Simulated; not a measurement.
# The vacancy V_N in GaN (F-43m) at charge +2, part 2 of 2

Wanted: the geometry of V_N at charge +2 in GaN (F-43m), and the states that it brings. We take a cell of 54 host atoms with 1 N taken out.

Plane-wave PAW DFT, r2SCAN; relaxation and single points of a defect supercell at fixed charge in a uniform background.

So far: The starting structure; Geometry, r2SCAN.

## (2) Geometry, r2SCAN (continued)

Level of this step: plane-wave PAW DFT, r2SCAN; relaxation of all atoms of a defect supercell at fixed charge in a uniform background; PAW set soft_1.

Step by step:

```tsv
step	energy less that of the first step (eV)	largest force component (eV/Å)
1	0.0000	1.6584
2	-1.1259	1.1509
3	-1.6573	0.5523
4	-1.7811	0.2208
5	-1.8008	0.0265
6	-1.8010	0.0074
```

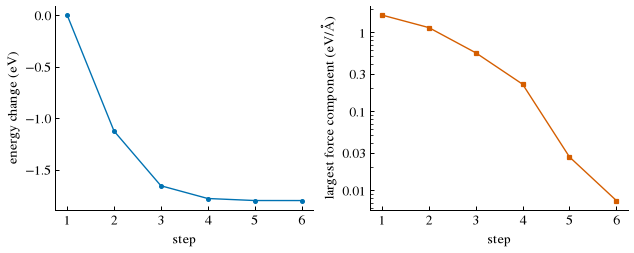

Energy and largest force along the relaxation.

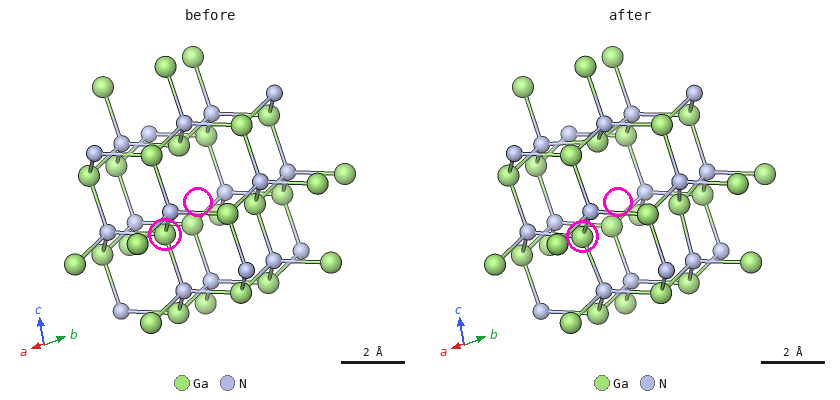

Before and after: the atoms that start within 5 Å of the centre. Ga44, which moves most, is ringed if it is among them. A ring with no atom in it marks the empty centre.

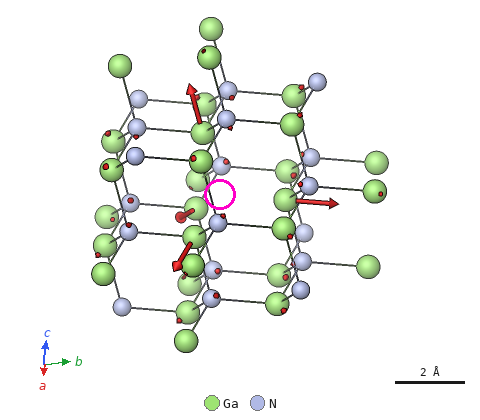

Displacements in the relaxation from the typed sites near the centre, exaggerated, the mean shift taken out; the longest in the cell stands for 0.15 Å. A ring marks the centre wherever it is empty.

The atoms that moved most (Å, from the sites as typed, ahead of the random displacement, the mean shift of all atoms taken out):

```tsv
atom	dx	dy	dz	length
Ga44	-0.086	0.086	0.086	0.149
Ga32	0.085	-0.085	0.085	0.148
Ga28	0.084	0.084	-0.084	0.146
Ga27	-0.084	-0.084	-0.084	0.145
Ga34	0.021	-0.001	-0.001	0.021
Ga11	-0.001	0.001	-0.020	0.021
Ga17	0.020	0.001	0.001	0.021
Ga23	0.001	-0.001	-0.020	0.020
```

The largest force component ends at 0.0074 eV/Å, within the tolerance of 0.02 eV/Å. The energy fell by 1.80 eV, counted from the randomly displaced start.

Neighbours of the ideal centre at the end:

```tsv
atom	distance (Å)
Ga28	2.061
Ga32	2.061
Ga27	2.069
Ga44	2.071
N33	3.117
N29	3.118
N16	3.118
N12	3.119
N45	3.122
N31	3.122
N24	3.124
N10	3.124
N43	3.128
N39	3.129
N26	3.129
N22	3.130
```

## (3) Single point on the relaxed structure

This run also reports how far each state near the gap is spread, and the spin density at the nuclei.

Contents of qp2_M1.point/input.yaml:

```yaml
crystal:
  checkpoint: "../qp2_M1.relax.run"
  host: checkpoint
total_charge: 2
basis:
  ecutwfc: 500
  xc_grid: 2
hamiltonian:
  xc: r2scan
  pseudopotentials: { kind: paw, paw: { folder: soft_1 } }
kpoints:
  mp_grid: { grid: [2, 2, 2], shift: [0.5, 0.5, 0.5] }
magnetization:
  spin_polarized: true
  initial_magnetization: 1
  spin_locking: { lock_magnetization: hard }
scf:
  occupations: { method: fixed }
  max_iter: 80
output:
  forces: true
  eigenvalues: true
  charged_corrections:
    epsilon: 6.0
    static_epsilon: 10.56
    defect_position: [0.416667, 0.416667, 0.416667]
  eigenstates: { localisation: true }
  populations: true
  efg: {}
checkpoint:
  read: "../qp2_M1.relax.run"
  write: "../qp2_M1.point.run"
  compress: false
  write_wavefunctions: false
  write_every: 100000
```

Launch:

```bash
$ dft run input.yaml --threads 8 --pin off --max-ram 15073MiB --backend cpu --events-out ev --progress --plain --runs-dir out
```

Numbers of over 12 decimals in the logs are rounded to 6 here.

The log of the run:

```text
[...]
crystal.checkpoint: the structure is that of <dir>, a `relax` run, at its step 6: its result, under r2scan at a charge of 2 e; 53 atoms read, 0 with a starting moment; crystal.structure_sha256 for this input is
[...]
Crystal: 53 atoms, lattice volume = 587.120 Å³
Basis set: ecut = 500 eV, 15009 PW (Γ), exchange–correlation on 144×144×144 points (8 copies of the dense FFT grid, shifted against one another)
Bands: 293, of which v1, the nominal top of the filled ones, is band 240 counted from 1 (239 counted from 0)
Symmetry: 1 space group operations
[...]
k-points: 4 of 8 (time reversal used)
[...]
Stability of the state it starts from, as read at its close in the collinear treatment: not read, because the mixer in use, unlike msr1, does not test its closes by its own steps (another_mixer); its run was given moments
Starting moments: Σ|m| = 1 μB on 53 of 53 sites; this step starts from the density that it was given
[...]
SCF iter   1: F=—  HF=-112395.135082 eV  |F-HF|=—  |Δ(HF+E_count)|=         —  Δρ=6.82e-7 (↑6.72e-7 ↓6.82e-7)  dr2=7.83e-9  dr2_τ=3.28e-11  dr2_m=6.27e-12  M=1.000 μB ∫|m|=1.076 μB  β_m=1.20  ethr=1.35e-11  ⟨swp⟩=3.5  Hψ=5768  notcnv=0
[...]
SCF iter   2: F=-112395.135082 eV  HF=-112395.135082 eV  |F-HF|=1.81e-8  |Δ(HF+E_count)|=   1.82e-8  Δρ=5.54e-7 (↑5.54e-7 ↓5.53e-7)  dr2=4.78e-9  dr2_τ=1.88e-11  dr2_m=6.86e-13  M=1.000 μB ∫|m|=1.076 μB  ethr=1.63e-12  ⟨swp⟩=2.6  Hψ=4386  notcnv=0
SCF 1 converged in 2 iterations: F = -112395.135082 eV  dr2 = 4.78e-9
[...]
this state was not tested for a lower state beside it, because the mixer in use, unlike msr1, does not test its closes by its own steps (another_mixer; see scf.mixing.algorithm and scf.lower_state_search)
SCF converged after 2 iterations
Magnetization: 1.0000 μB (240.0000 up, 239.0000 down)
Absolute magnetization: 1.0806 μB (∫|ρ↑−ρ↓|, with the PAW one-centre terms)
[...]
Per-site moments (μB) at R_I (Å): [(5.740593181916917e-5, 0.790150), (0.00211088, 0.789582), (0.00245686, 0.789617), [... 50 left out ...]
Free energy (F): -112395.135082 eV
[...]
Internal energy: -112395.135082 eV  (E = F + TS)
E sigma→0 (E₀):  -112395.135082 eV
Fermi energy:    9.972088 (↑ 9.972088, ↓ 9.883574) eV
[...]
--- Forces (eV/Å), atoms counted from 1 ---
  atom   1  Ga     0.00094419     0.00030847     0.00090914
  atom   2  N      0.00080721     0.00121663    -0.00050760
  [... 9 atoms left out ...]
  atom  12  N     -0.00022457    -0.00224119    -0.00089025
  [... 3 atoms left out ...]
  atom  16  N      0.00054497    -0.00227272    -0.00264317
  [... 10 atoms left out ...]
  atom  27  Ga    -0.00080034     0.00056990     0.00551410
  atom  28  Ga     0.00226957     0.00514736    -0.00570861
  atom  29  N     -0.00069767     0.00077571     0.00113152
  [... 1 atom left out ...]
  atom  31  N      0.00506784     0.00154226     0.00017980
  atom  32  Ga    -0.00472230    -0.00229148     0.00258047
  atom  33  N     -0.00032439    -0.00029489     0.00166710
  [... 10 atoms left out ...]
  atom  44  Ga     0.00187333    -0.00656246    -0.00198372
  atom  45  N      0.00087406     0.00045771     0.00061988
  [... 8 atoms left out ...]
  max |Σ_I F_I| component: 4.07e-3 eV/Å
--- PAW observables at the nuclei: V_zz in 10²¹ V/m², potentials from the cell's mean, atoms counted from 1 ---
  [... 22 lines on atoms farther from the defect left out ...]
  atom  12  N  V_zz =    +1.666608   η = 0.4510   by run symmetry: allowed
            electrostatic potential = -518.317290 V   contact ρ = 1412.270789 e/Å³   contact ρ_s (e/Å³): all electrons +0.061298, valence +0.100817
  [... 6 lines on atoms farther from the defect left out ...]
  atom  16  N  V_zz =    +1.661876   η = 0.4583   by run symmetry: allowed
[...]
atom  27  Ga V_zz =   +21.151151   η = 0.0007   by run symmetry: allowed
[...]
atom  28  Ga V_zz =   +21.276972   η = 0.0053   by run symmetry: allowed
[...]
atom  29  N  V_zz =    +1.757365   η = 0.4504   by run symmetry: allowed
[...]
atom  31  N  V_zz =    +1.664671   η = 0.4574   by run symmetry: allowed
[...]
atom  32  Ga V_zz =   +21.333857   η = 0.0051   by run symmetry: allowed
[...]
atom  33  N  V_zz =    +1.752557   η = 0.4573   by run symmetry: allowed
[...]
atom  44  Ga V_zz =   +21.376386   η = 0.0054   by run symmetry: allowed
[...]
atom  45  N  V_zz =    +1.748670   η = 0.4623   by run symmetry: allowed
[...]
--- Charged-cell corrections in eV (Makov–Payne, q = +2.000 e, ε = 6.000 of the electrons, 10.560 with the ions) ---
[...]
E_corr1          = +1.655622  (monopole, q²α_M/2εL)
  F Makov-Payne    = n/a  (the rows are of the electrons' constant alone; dft place-levels tells what screens the charge)
[...]
--- Band table (eV; the first three rows and the last of 8) ---
[...]
[... further k-points left out ...]
--- Löwdin populations: 53 sites ---
  site symbol       q [e]    m [muB]
     0     Ga     12.1245    -0.0002
     1      N      5.7983     0.0027
  [... 9 atoms left out ...]
    11      N      5.7839     0.0347
  [... 3 atoms left out ...]
    15      N      5.7839     0.0346
  [... 10 atoms left out ...]
    26     Ga     12.2079     0.1392
    27     Ga     12.2062     0.1352
    28      N      5.7836     0.0327
  [... 1 atom left out ...]
    30      N      5.7839     0.0345
    31     Ga     12.2056     0.1345
    32      N      5.7836     0.0326
  [... 10 atoms left out ...]
    43     Ga     12.2052     0.1338
    44      N      5.7836     0.0325
  [... 8 atoms left out ...]
  spilling = 0.001602 (of n_electrons = 479.000000)
```

It took 68 s on 8 threads of Arm Neoverse V1, shared host; peak memory 7.4 GiB.

States next to the filling edge at the first k-point, on the run's own zero (eigenstates.tsv). The participation number counts the atoms that a state is spread over, of 53; bands count from 0.

```tsv
spin	band	energy (eV)	occupation	participation	largest share on	share
down	233	9.182	1.00	32.1	N49	0.05
down	234	9.207	1.00	25.7	N53	0.08
down	235	9.393	1.00	33.5	N49	0.05
down	236	9.393	1.00	33.5	N18	0.05
down	237	9.883	1.00	28.6	N37	0.05
down	238	9.884	1.00	28.6	N6	0.05
down	239	10.339	0.00	13.1	Ga28	0.13
down	240	13.235	0.00	37.5	Ga27	0.09
down	241	13.796	0.00	16.5	Ga27	0.20
down	242	14.079	0.00	9.5	Ga28	0.26
down	243	14.080	0.00	9.5	Ga32	0.21
up	234	9.163	1.00	31.2	N49	0.05
up	235	9.375	1.00	33.2	N49	0.05
up	236	9.375	1.00	33.2	N18	0.05
up	237	9.568	1.00	23.7	Ga28	0.09
up	238	9.871	1.00	28.2	N37	0.06
up	239	9.871	1.00	28.2	N6	0.06
up	240	13.073	0.00	23.3	Ga27	0.15
up	241	13.614	0.00	23.0	Ga27	0.16
up	242	13.781	0.00	8.7	Ga28	0.27
up	243	13.782	0.00	8.7	Ga44	0.23
up	244	14.763	0.00	47.2	Ga44	0.04
```

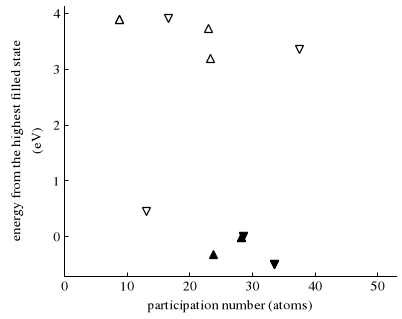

States next to the filling edge at the first k-point: energy against spread. Filled marks are occupied, open marks empty; triangles up and down are the spins.

Under r2SCAN at the first k-point of a 2×2×2 shifted mesh, the highest filled state is spin down, spread over 29 of 53 atoms, and the lowest empty one, 0.46 eV above it, is spin down, spread over 13 of 53 atoms.

Löwdin populations of the atoms near the centre, and their excess over far atoms of the same element, which can also hold differences between inequivalent host sites (the log counts sites from 0):

```tsv
atom	distance from the centre (Å)	electrons	excess
Ga28	2.06	12.206	0.082
Ga32	2.06	12.206	0.081
Ga27	2.07	12.208	0.084
Ga44	2.07	12.205	0.081
N33	3.12	5.784	-0.017
N29	3.12	5.784	-0.017
N16	3.12	5.784	-0.017
N12	3.12	5.784	-0.017
```

The atoms' spheres hold 0.40 of the 1 μB, none over 0.03 μB.

Contact couplings A = (2/3) μ0 ge μB gN μN ρs / (2S h), for each element's most abundant magnetic isotope:

```tsv
atom	isotope	distance from the centre (Å)	contact spin density (e/Å³)	A (MHz)
Ga27	69Ga	2.07	0.280	44.6
Ga25	69Ga	4.83	0.143	22.8
Ga21	69Ga	4.82	0.143	22.7
Ga9	69Ga	4.83	0.143	22.7
Ga28	69Ga	2.06	0.136	21.7
Ga32	69Ga	2.06	0.128	20.5
Ga44	69Ga	2.07	0.123	19.5
Ga19	69Ga	4.83	0.0933	14.9
Ga3	69Ga	4.82	0.0933	14.9
Ga7	69Ga	4.83	0.0933	14.9
```

From the caveats of place-levels on the r2SCAN run of this state at a 2×2×2 shifted mesh, each cut to its opening words:

- charge +2 (1 μB): it parts from the run that its charge is read beside by 2 carriers, of which the mean alone is read, by its potential at epsilon 6, taken for that of held ions [...]
- charge +2 (1 μB): its alignment with the host at atomic sites is doubtful: the mean over the far sites moves by -0.3014 eV from their farther parts to their nearer, more than [...]
- charge +2 (1 μB): flagged: stability check not made

## (4) What came out

```yaml
charge: +2
total_moment: 1.00 μB, locked in the input
energy_gained_in_the_first_finished_relaxation_of_this_state_as_set_up: 1.80 eV, from the randomly displaced start
largest_displacement_from_the_ideal_sites: 0.15 Å
atoms_nearest_to_the_centre: Ga 2.06, Ga 2.06, Ga 2.07, Ga 2.07, N 3.12, N 3.12, N 3.12, N 3.12, N 3.12, N 3.12, N 3.12, N 3.12, N 3.13, N 3.13 Å
highest_filled_state_at_the_first_k_point: spin down, spread over 29 of 53 atoms
lowest_empty_state_at_the_first_k_point: 0.46 eV above it, spin down, spread over 13 of 53 atoms
largest_contact_hyperfine_coupling: 45 MHz (69Ga, Ga27)
```

At charge +2 the cell relaxes by 1.80 eV from its start (a figure that depends in part on that start) in its first finished relaxation; after the last one (r2SCAN) atoms stand up to 0.15 Å from the ideal sites; at the first k-point the highest filled state is spread over 29 of 53 atoms and the lowest empty one lies 0.46 eV above it. place-levels (r2SCAN) holds charge +2 at 1 μB, and puts (+3/+2) at -0.63 eV and (+2/+1) at -0.51 eV above the valence top, with a gap of 2.47 eV. The energy fell by 1.801 eV from the randomly displaced start; against the sites as typed, Ga44 ends farthest off, by 0.15 Å, once the mean shift is taken out. Against a neutral run at the same places, place-levels reads the difference in charge as narrow (1.27 Å where it is widest against the cell, wide from 1.33 Å); the carrier so read can be that of either run. What this leaves open: r2SCAN makes the gap too small and tends to spread out bound carriers.

[Logs are printed without paths, hosts, clocks, repeated set-up lines and the standing remarks that a program may print on its own settings, such as how far it seeks lower states.]

[Hosts, paths, dates, database ids (printed as entryN), source tags and the programs' standing remarks are cut or masked in the printed files.]

[A defect's name tells the site on which it was built; relaxed atoms can leave that site.]

[For some hosts the program warned that the k-mesh of the response run may be too coarse for force constants and the static dielectric constant; such warnings are not shown here.]
